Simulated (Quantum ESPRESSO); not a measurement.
# Angle-resolved view of monolayer Al2ZnS4, part 3 of 8

Wanted: the bands by layer, the work function or ionisation potential, and valence spectra of monolayer Al2ZnS4.

Quantum ESPRESSO 7.5; DFT, PBEsol, plane waves, ultrasoft GBRV pseudopotentials, scalar-relativistic.

So far, gap on the k-mesh (eV): step 2 (the crystal that the slab is cut from) 0.386.

## Step 4: Self-consistent run

The self-consistent run comes first.

scf.in reads:

```
&control
  calculation = 'scf'
  prefix = 'pes'
  outdir = './tmp'
  pseudo_dir = './pp'
  tprnfor = .true.
  tefield = .true.
  dipfield = .true.
/
&system
  ibrav = 0
  nat = 7
  ntyp = 3
  ecutwfc = 40.0
  ecutrho = 200.0
  occupations = 'smearing'
  nbnd = 34
  smearing = 'fd'
  degauss = 0.00147
  edir = 3
  emaxpos = 0.98
  eopreg = 0.04
  eamp = 0.0
/
&electrons
  conv_thr = 4.2e-08
  mixing_beta = 0.3
  electron_maxstep = 120
  mixing_mode = 'local-TF'
/
ATOMIC_SPECIES
S 32.0600 s_pbesol_v1.4.uspp.F.UPF
Al 26.9815 al_pbesol_v1.uspp.F.UPF
Zn 65.3800 zn_pbesol_v1.uspp.F.UPF
CELL_PARAMETERS angstrom
 3.696130290 0.000000000 0.000000000
 -1.848065140 3.200941230 0.000000000
 0.000000000 0.000000000 23.983768080
ATOMIC_POSITIONS crystal
S 0.000000020 0.000000190 0.684705740
Al 0.333333350 0.666666870 0.646956600
S 0.333333340 0.666666760 0.555295120
Al 0.666666690 0.333333550 0.496991750
S 0.000000030 0.000000210 0.452057970
Zn -0.000000020 -0.000000440 0.343793190
S 0.666666590 0.333332860 0.318992160
K_POINTS automatic
12 12 1 0 0 0
```

Launch:

```sh
> OMP_NUM_THREADS=1 mpirun -n 4 pw.x -nk 4 -in scf.in > scf.out
```

The program printed:

```text
[banner, memory and clock lines left out]
Program PWSCF v.7.5 starts

          URL

     Presently no symmetry can be used with electric field

     G-vector sticks info

     bravais-lattice index     =            0
     lattice parameter (alat)  =       6.9847  a.u.
     unit-cell volume          =    1914.8687 (a.u.)^3
     number of atoms/cell      =            7
     number of atomic types    =            3
     number of electrons       =        50.00
     number of Kohn-Sham states=           34
     kinetic-energy cutoff     =      40.0000  Ry
     charge density cutoff     =     200.0000  Ry
     scf convergence threshold =      4.2E-08
     mixing beta               =       0.3000
     number of iterations used =            8  local-TF  mixing
     Exchange-correlation= SLA  PW   PSX  PSC
                           (   1   4  10   8   0   0   0)

     celldm(1)=   6.984674  celldm(2)=   0.000000  celldm(3)=   0.000000
     celldm(4)=   0.000000  celldm(5)=   0.000000  celldm(6)=   0.000000

     crystal axes: (cart. coord. in units of alat)
               a(1) = (   1.000000   0.000000   0.000000 )
               a(2) = (  -0.500000   0.866025   0.000000 )
               a(3) = (   0.000000   0.000000   6.488886 )

     reciprocal axes: (cart. coord. in units 2 pi/alat)
               b(1) = (  1.000000  0.577351 -0.000000 )
               b(2) = (  0.000000  1.154701  0.000000 )
               b(3) = (  0.000000 -0.000000  0.154110 )

     PseudoPot. # 1 for S  read from file:
     ./pp/s_pbesol_v1.4.uspp.F.UPF
     Pseudo is Ultrasoft + core correction, Zval =  6.0
     Generated by new atomic code, or converted to UPF format
     Using radial grid of  907 points,  6 beta functions with:
                l(1) =   0
                l(2) =   0
                l(3) =   1
                l(4) =   1
                l(5) =   2
                l(6) =   2
     Q(r) pseudized with  8 coefficients,  rinner =    1.300   1.300   1.300
                                                       1.300   1.300

     PseudoPot. # 2 for Al read from file:
     ./pp/al_pbesol_v1.uspp.F.UPF
     Pseudo is Ultrasoft + core correction, Zval =  3.0
     Generated by new atomic code, or converted to UPF format
     Using radial grid of  893 points,  3 beta functions with:
                l(1) =   0
                l(2) =   1
                l(3) =   2
     Q(r) pseudized with  8 coefficients,  rinner =    0.900   0.900   0.900
                                                       0.900   0.900

     PseudoPot. # 3 for Zn read from file:
     ./pp/zn_pbesol_v1.uspp.F.UPF
     Pseudo is Ultrasoft, Zval = 20.0
     Generated by new atomic code, or converted to UPF format
     Using radial grid of  943 points,  6 beta functions with:
                l(1) =   0
                l(2) =   0
                l(3) =   1
                l(4) =   1
                l(5) =   2
                l(6) =   2
     Q(r) pseudized with  8 coefficients,  rinner =    1.100   1.100   1.100
                                                       1.100   1.100

     atomic species   valence    mass     pseudopotential
     S                 6.00    32.06000     S ( 1.00)
     Al                3.00    26.98150     Al( 1.00)
     Zn               20.00    65.38000     Zn( 1.00)

     No symmetry found

   Cartesian axes

     site n.     atom                  positions (alat units)
         1        S      tau(   1) = (  -0.0000001   0.0000002   4.4429775  )
         2        Al     tau(   2) = (  -0.0000001   0.5773502   4.1980276  )
         3        S      tau(   3) = (  -0.0000000   0.5773501   3.6032467  )
         4        Al     tau(   4) = (   0.4999999   0.2886752   3.2249228  )
         5        S      tau(   5) = (  -0.0000001   0.0000002   2.9333526  )
         6        Zn     tau(   6) = (   0.0000002  -0.0000004   2.2308348  )
         7        S      tau(   7) = (   0.5000002   0.2886746   2.0699038  )

     number of k points=    74  Fermi-Dirac smearing, width (Ry)=  0.0015
                       cart. coord. in units 2pi/alat
        k(    1) = (   0.0000000   0.0000000   0.0000000), wk =   0.0138889
        k(    2) = (   0.0000000   0.0962251   0.0000000), wk =   0.0277778
        k(    3) = (   0.0000000   0.1924502   0.0000000), wk =   0.0277778
        k(    4) = (   0.0000000   0.2886753   0.0000000), wk =   0.0277778
        k(    5) = (   0.0000000   0.3849004   0.0000000), wk =   0.0277778
        k(    6) = (   0.0000000   0.4811254   0.0000000), wk =   0.0277778
        k(    7) = (   0.0000000  -0.5773505   0.0000000), wk =   0.0138889
        k(    8) = (   0.0833333   0.0481125   0.0000000), wk =   0.0277778
        k(    9) = (   0.0833333   0.1443376   0.0000000), wk =   0.0277778
        k(   10) = (   0.0833333   0.2405627   0.0000000), wk =   0.0277778
        k(   11) = (   0.0833333   0.3367878   0.0000000), wk =   0.0277778
        k(   12) = (   0.0833333   0.4330129   0.0000000), wk =   0.0277778
        k(   13) = (   0.0833333   0.5292380   0.0000000), wk =   0.0277778
        k(   14) = (   0.0833333  -0.5292380   0.0000000), wk =   0.0277778
        k(   15) = (   0.0833333  -0.4330129   0.0000000), wk =   0.0277778
        k(   16) = (   0.0833333  -0.3367878   0.0000000), wk =   0.0277778
[...]
k(   67) = (   0.4166667   0.1443376   0.0000000), wk =   0.0277778
        k(   68) = (  -0.5000000  -0.2886753   0.0000000), wk =   0.0138889
        k(   69) = (  -0.5000000  -0.1924502   0.0000000), wk =   0.0277778
        k(   70) = (  -0.5000000  -0.0962251   0.0000000), wk =   0.0277778
        k(   71) = (  -0.5000000   0.0000000   0.0000000), wk =   0.0277778
        k(   72) = (  -0.5000000   0.0962251   0.0000000), wk =   0.0277778
        k(   73) = (  -0.5000000   0.1924502   0.0000000), wk =   0.0277778
        k(   74) = (  -0.5000000  -0.8660258   0.0000000), wk =   0.0138889

     Dense  grid:    91585 G-vectors     FFT dimensions: (  32,  32, 216)

     Smooth grid:    65409 G-vectors     FFT dimensions: (  30,  30, 192)

     Initial potential from superposition of free atoms

     starting charge      49.9950, renormalised to      50.0000

     negative rho (up, down):  4.086E-04 0.000E+00

     Adding external electric field

     Computed dipole along edir(3) :
        Dipole                0.0263 Ry au,          0.0669 Debye
        Dipole field          0.0002 Ry au,

        Potential amp.       -0.0150 Ry
        Total length         43.5098 bohr

     Starting wfcs are   37 randomized atomic wfcs

[...]
-6.8000  -5.6645  -5.6445  -5.1947  -5.0600  -5.0465  -4.3779  -4.0380
    -3.7341  -2.9204  -2.5683  -2.4866  -2.0549  -1.7519  -0.2888   0.5940
     0.9387   1.3232   2.6138   3.0031   3.2721   3.6385   3.8342   4.3779
     4.7504   4.8829

          k = 0.0000 0.1925 0.0000 (  8104 PWs)   bands (ev):

  -123.7686 -78.1169 -78.0827 -78.0826 -14.9922 -14.3038 -12.8233 -11.4729
    -6.7423  -5.6615  -5.5930  -5.2179  -5.1006  -5.0474  -4.8415  -4.4498
    -3.9446  -3.6466  -2.8312  -2.7164  -2.4752  -1.7114  -0.3857  -0.1700
     0.6177   1.8037   2.6183   3.0624   3.8682   4.0955   4.1196   4.5076
     5.1773   5.2550

          k = 0.0000 0.2887 0.0000 (  8158 PWs)   bands (ev):

  -123.7686 -78.1169 -78.0827 -78.0826 -14.7400 -14.0502 -12.7106 -11.2716
    -6.8181  -5.7137  -5.6348  -5.5214  -5.2222  -5.1653  -5.0454  -4.7821
    -4.1992  -4.1638  -3.1745  -3.0198  -2.6683  -1.7639  -1.3460  -0.0941
     0.2235   1.5611   2.2002   3.2264   4.1651   4.5910   4.6296   4.9845
     5.2894   5.6395

          k = 0.0000 0.3849 0.0000 (  8184 PWs)   bands (ev):

[...]
5.4947   6.1145

          k = 0.0000 0.4811 0.0000 (  8202 PWs)   bands (ev):

[...]
5.8092   6.2737

          k = 0.0000-0.5774 0.0000 (  8200 PWs)   bands (ev):

[...]
5.9710   6.4638

          k = 0.0833 0.0481 0.0000 (  8091 PWs)   bands (ev):

[...]
4.7504   4.8829

          k = 0.0833 0.1443 0.0000 (  8111 PWs)   bands (ev):

[...]
5.1164   5.1532

          k = 0.0833 0.2406 0.0000 (  8162 PWs)   bands (ev):

[...]
5.2938   5.4160

          k = 0.0833 0.3368 0.0000 (  8169 PWs)   bands (ev):

[...]
5.4613   5.7756

          k = 0.0833 0.4330 0.0000 (  8190 PWs)   bands (ev):

[...]
5.8124   6.1981

          k = 0.0833 0.5292 0.0000 (  8195 PWs)   bands (ev):

[...]
5.9894   6.5324

          k = 0.0833-0.5292 0.0000 (  8195 PWs)   bands (ev):

[...]
k = 0.0833-0.4330 0.0000 (  8190 PWs)   bands (ev):

[...]
k = 0.0833-0.3368 0.0000 (  8169 PWs)   bands (ev):

[...]
k = 0.0833-0.2406 0.0000 (  8162 PWs)   bands (ev):

[...]
k = 0.0833-0.1443 0.0000 (  8111 PWs)   bands (ev):

[...]
k = 0.0833-0.0481 0.0000 (  8091 PWs)   bands (ev):

[...]
k = 0.1667 0.0962 0.0000 (  8104 PWs)   bands (ev):

[...]
k = 0.1667 0.1925 0.0000 (  8162 PWs)   bands (ev):

[...]
k = 0.1667 0.2887 0.0000 (  8189 PWs)   bands (ev):

[...]
k = 0.1667 0.3849 0.0000 (  8197 PWs)   bands (ev):

[...]
k = 0.1667-0.4811 0.0000 (  8205 PWs)   bands (ev):

[...]
k = 0.1667-0.3849 0.0000 (  8197 PWs)   bands (ev):

[...]
k = 0.1667-0.2887 0.0000 (  8189 PWs)   bands (ev):

[...]
k = 0.1667-0.1925 0.0000 (  8162 PWs)   bands (ev):

[...]
k = 0.1667-0.0962 0.0000 (  8104 PWs)   bands (ev):

[...]
k = 0.1667-0.0000 0.0000 (  8111 PWs)   bands (ev):

[...]
k = 0.2500-0.4330 0.0000 (  8207 PWs)   bands (ev):

[...]
k = 0.2500-0.3368 0.0000 (  8197 PWs)   bands (ev):

[...]
k = 0.2500-0.2406 0.0000 (  8169 PWs)   bands (ev):

[...]
k = 0.3333-0.2887 0.0000 (  8190 PWs)   bands (ev):

[...]
k = 0.3333-0.1925 0.0000 (  8184 PWs)   bands (ev):

[...]
k = 0.3333-0.0962 0.0000 (  8169 PWs)   bands (ev):

[...]
k = 0.3333-0.0000 0.0000 (  8189 PWs)   bands (ev):

[...]
k = 0.4167 0.2406 0.0000 (  8202 PWs)   bands (ev):

[...]
k = 0.4167 0.3368 0.0000 (  8195 PWs)   bands (ev):

[...]
k = 0.4167 0.4330 0.0000 (  8203 PWs)   bands (ev):

[...]
k = 0.4167 0.5292 0.0000 (  8213 PWs)   bands (ev):

[...]
k = 0.4167 0.6255 0.0000 (  8213 PWs)   bands (ev):

[...]
k = 0.4167 0.7217 0.0000 (  8203 PWs)   bands (ev):

[...]
k = 0.4167-0.3368 0.0000 (  8195 PWs)   bands (ev):

[...]
k = 0.4167-0.2406 0.0000 (  8202 PWs)   bands (ev):

[...]
k = 0.4167-0.1443 0.0000 (  8190 PWs)   bands (ev):

[...]
k = 0.4167-0.0481 0.0000 (  8197 PWs)   bands (ev):

[...]
k = 0.4167 0.0481 0.0000 (  8197 PWs)   bands (ev):

[...]
k = 0.4167 0.1443 0.0000 (  8190 PWs)   bands (ev):

[...]
5.8124   6.1981

          k =-0.5000-0.2887 0.0000 (  8200 PWs)   bands (ev):

[...]
5.9710   6.4638

          k =-0.5000-0.1925 0.0000 (  8195 PWs)   bands (ev):

[...]
5.9894   6.5324

          k =-0.5000-0.0962 0.0000 (  8205 PWs)   bands (ev):

[...]
6.0712   6.2993

          k =-0.5000 0.0000 0.0000 (  8207 PWs)   bands (ev):

[...]
6.0880   6.2081

          k =-0.5000 0.0962 0.0000 (  8205 PWs)   bands (ev):

[...]
6.0712   6.2993

          k =-0.5000 0.1925 0.0000 (  8195 PWs)   bands (ev):

  -123.7686 -78.1169 -78.0828 -78.0827 -14.1012 -13.3946 -12.5607 -10.8170
    -7.7878  -6.8865  -5.6527  -5.4443  -5.3842  -5.0901  -5.0320  -4.9192
    -4.8174  -4.5059  -4.0829  -3.6426  -3.3249  -2.3076  -1.9311  -0.7242
     0.1571   1.1115   1.6659   2.5968   3.9398   4.5554   4.7545   5.5829
     5.9894   6.5324

          k =-0.5000-0.8660 0.0000 (  8200 PWs)   bands (ev):

  -123.7686 -78.1169 -78.0828 -78.0827 -14.0959 -13.3854 -12.5730 -10.8146
    -7.8756  -6.9606  -5.6953  -5.4565  -5.3818  -5.0622  -5.0178  -4.8248
    -4.6296  -4.5236  -3.9590  -3.6906  -3.3763  -2.1395  -1.9722  -0.4720
     0.1295   0.7729   1.3295   2.4540   3.8760   4.4734   4.7527   5.2527
     5.9710   6.4638

     the Fermi energy is     0.8945 ev

!    total energy              =    -571.06118526 Ry
     estimated scf accuracy    <          6.6E-09 Ry
     smearing contrib. (-TS)   =      -0.00011452 Ry
     internal energy E=F+TS    =    -571.06107074 Ry

     The total energy is F=E-TS. E is the sum of the following terms:
     one-electron contribution =   -2316.68123159 Ry
     hartree contribution      =    1164.92282131 Ry
     xc contribution           =     -83.75879705 Ry
     ewald contribution        =     664.45501087 Ry
     electric field correction =       0.00112572 Ry

     convergence has been achieved in  24 iterations

     negative rho (up, down):  4.048E-04 0.000E+00

     Forces acting on atoms (cartesian axes, Ry/au):

     atom    1 type  1   force =    -0.00000043    0.00000013    0.00377390
     atom    2 type  2   force =    -0.00000025    0.00000037    0.00025952
     atom    3 type  1   force =    -0.00000032    0.00000034    0.00211017
     atom    4 type  2   force =    -0.00000025    0.00000017   -0.00089228
     atom    5 type  1   force =    -0.00000029    0.00000015   -0.00102393
     atom    6 type  3   force =     0.00000183   -0.00000136   -0.00286962
     atom    7 type  1   force =    -0.00000029    0.00000020   -0.00135776

     Total force =     0.005539     Total SCF correction =     0.000343

     XML data file, charge density, pseudopotentials, collected wavefunctions

                                        0.00s GPU  (    1846 calls)
[key lines of the parts left out:]
Dipole field          0.0027 Ry au,
```

The job ended after 3.3 min (4 MPI ranks of Arm Neoverse V2, shared host; 13 min of CPU time).

Numbers from this step:

- free energy: -7769.6832 eV
- Fermi energy: 0.8945 eV

## Step 5: Planar potential and vacuum level

pp.x writes the bare plus Hartree potential and average.x takes its planar mean, whose flat part in the vacuum is the vacuum level.

pp.in reads:

```
&inputpp
  prefix = 'pes'
  outdir = './tmp'
  filplot = 'v.dat'
  plot_num = 11
/
```

average.in reads:

```
1
v.dat
1.0
400
3
3.779
```

Launch:

```sh
> OMP_NUM_THREADS=1 pp.x -in pp.in > pp.out
> OMP_NUM_THREADS=1 average.x < average.in > average.out
```

The program printed:

```text
[banner, memory and clock lines left out]
Program POST-PROC v.7.5 starts

          URL

     ./tmp/pes.save/

     IMPORTANT: XC functional enforced from input :
     Exchange-correlation= PBESOL
                           (   1   4  10   8   0   0   0)
     Any further DFT definition will be discarded
     Please, verify this is what you really want

     G-vector sticks info

     negative rho (up, down):  4.048E-04 0.000E+00

     Adding external electric field

     Computed dipole along edir(3) :
        Dipole                0.4142 Ry au,          1.0527 Debye
        Dipole field          0.0027 Ry au,

        Potential amp.       -0.2365 Ry
        Total length         43.5098 bohr

     Calling punch_plot, plot_num =  11

     Adding external electric field

     Computed dipole along edir(3) :
        Dipole                0.4142 Ry au,          1.0527 Debye
        Dipole field          0.0027 Ry au,

        Potential amp.       -0.2365 Ry
        Total length         43.5098 bohr

     Writing data to file  v.dat
     Message from routine chdens:
     namelist plot not found or invalid, exiting
```

The job ended after 2.2 s (1 MPI rank).

Numbers from this step:

```yaml
work_function_upper_face: 3.261 eV
work_function_lower_face: 6.614 eV
```

The planar mean, electrostatic potential oscillates, so the rows of the table below give means over windows of 2.5 Å about each position, cut where the curve ends. Its maxima inside the range that stand out by 2 % of the span (Å: eV): 0.7: 6.61, 9.5: 3.60, 12.6: -5.23, 14.3: 0.456. Its minima: 7.9: -13.7, 10.9: -11.5, 13.3: -10.5, 16.2: -14.2.

From the Fermi level. Table of planar mean, electrostatic potential by z; means over each step:

```
z (Å)  planar mean, electrostatic potential (eV)
  0.0                                       6.29
  2.5                                       6.61
  5.0                                       6.54
  7.5                                      -4.36
 10.0                                      -2.25
 12.5                                      -8.04
 15.0                                      -6.00
 17.5                                      -1.72
 20.0                                       3.26
 22.5                                       3.30
```

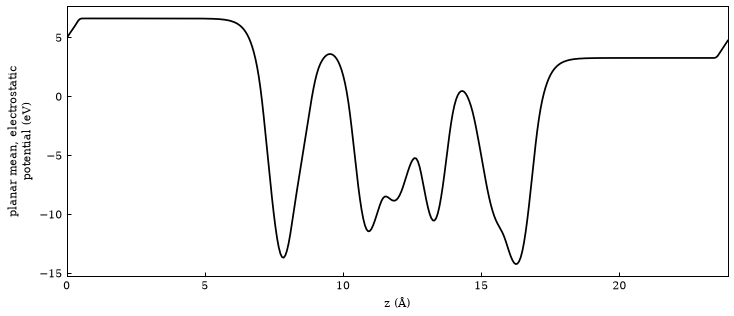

Planar mean, electrostatic potential, plotted against z.

(Part 3 of 8 ends here.)

[Logs are printed without paths, hosts, clocks, repeated set-up lines and the standing remarks that a program may print on its own settings, such as how far it seeks lower states.]

[Hosts, paths, dates, database ids (printed as entryN), source tags and the programs' standing remarks are cut or masked in the printed files.]

[Maps of the electrostatic potential energy from the unnamed code leave out the sawtooth potential of an applied field or a dipole correction, so their vacuum need not be flat; work functions include it.]
